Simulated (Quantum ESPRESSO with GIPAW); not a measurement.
# Chemical-shift anisotropy of ¹⁹F in K₂TiF₆

K₂TiF₆ in the trigonal space group P3̄m1. The magnetic shielding tensors come from a GIPAW calculation (PBEsol, Quantum ESPRESSO), after the atoms had been relaxed in the given cell. A straight line, fitted to 5 measured shifts of other solids with a scatter of 5.3 ppm, turns shielding into shift; the zero is CFCl₃. The plot shows what the F site would give in a powder that doesn't spin, from the shielding tensor alone; couplings to other nuclei are left out, and 4.1 ppm of broadening is added. The tensor is scaled by the slope of the line, as the shift is.

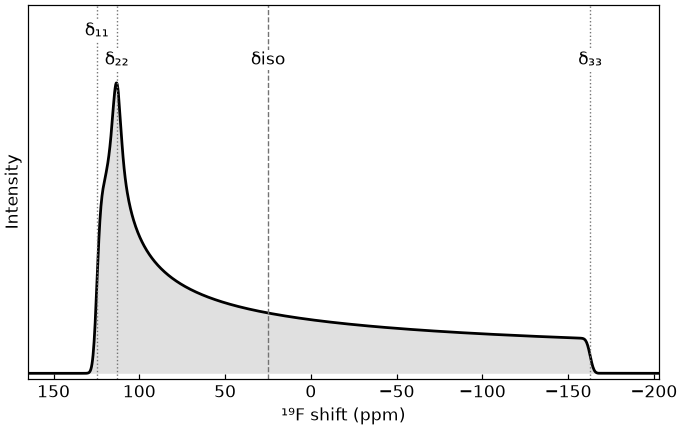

Each F atom has one Ti and four K at 1.88 to 3.01 Å. The pattern begins at δ₁₁ = 124.8 ppm, peaks at δ₂₂ = 113.2 ppm and ends at δ₃₃ = −162.9 ppm: the shifts with the field along each of the tensor's own axes. The span is 287.7 ppm and the skew 0.92; the mean of the three, 25.0 ppm, is where the line stands under fast magic-angle spinning. The most shielded direction (δ₃₃) points along the short bond to Ti.

Measured cost of this study's runs, whether or not they are used above (PBEsol, K2TiF6, 9 atoms, k-mesh 4×4×4, cutoff 60 Ry), all on 4 MPI ranks of Arm Neoverse V2, shared host:

| program | run | wall time |
| --- | --- | --- |
| Quantum ESPRESSO's pw.x | SCF | 56 s |
| Quantum ESPRESSO's gipaw.x | NMR shieldings | 8.1 min |

Each time is that of one step. Some steps read the files of earlier runs, which need not all be listed here.

[This study's Quantum ESPRESSO runs used a patched development version (8.0dev).]
